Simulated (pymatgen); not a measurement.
# SrAlSiH: powder lines of still and of vibrating atoms

SrAlSiH, trigonal, space group P3m1 (No. 156), a = 4.229 Å and c = 4.965 Å (computed by DFT). The lines were computed for Cu Kα radiation (1.5418 Å) by kinematic theory, once with the atoms at rest and then with B factors that average 1.87 Å², 3.74 Å² and 7.49 Å². Each pattern is scaled to its strongest line; the right panel compares each line with its height for atoms at rest, relative to the line at the lowest angle.

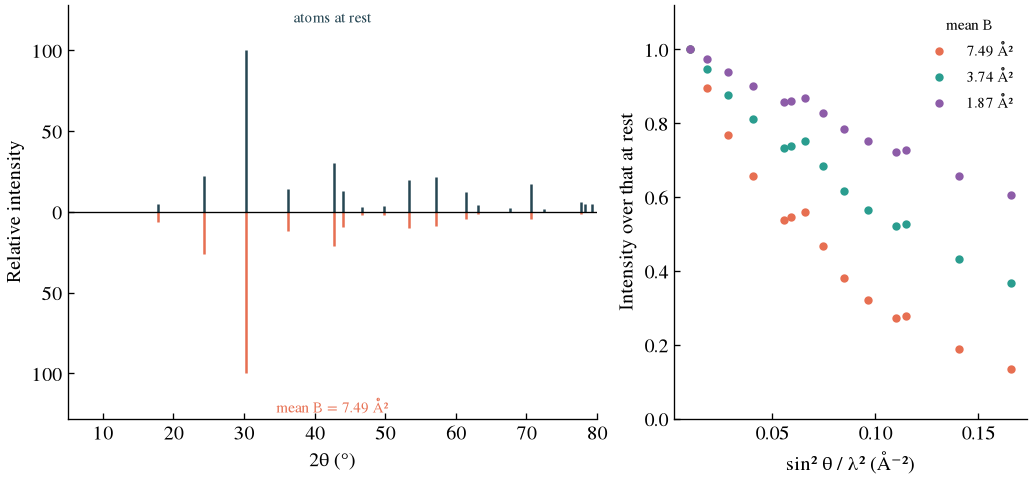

Thermal motion leaves every line where it is and weakens it by exp(−2B sin² θ/λ²), the more the higher the angle. (023) at 77.78°, the line at the highest angle that all runs share, keeps 14 % of its intensity when B averages 7.49 Å², measured against (001) at 17.87°. The formula with that mean B gives 10 %. The difference comes from the atoms' unlike B factors, which weigh differently in each line. The run says nothing on whether this crystal structure is the stable one.

What the underlying runs cost (pymatgen, X-ray powder pattern, SrAlSiH): 4 runs, 1.6 s each, on 1 thread of Arm Neoverse V1, shared host.
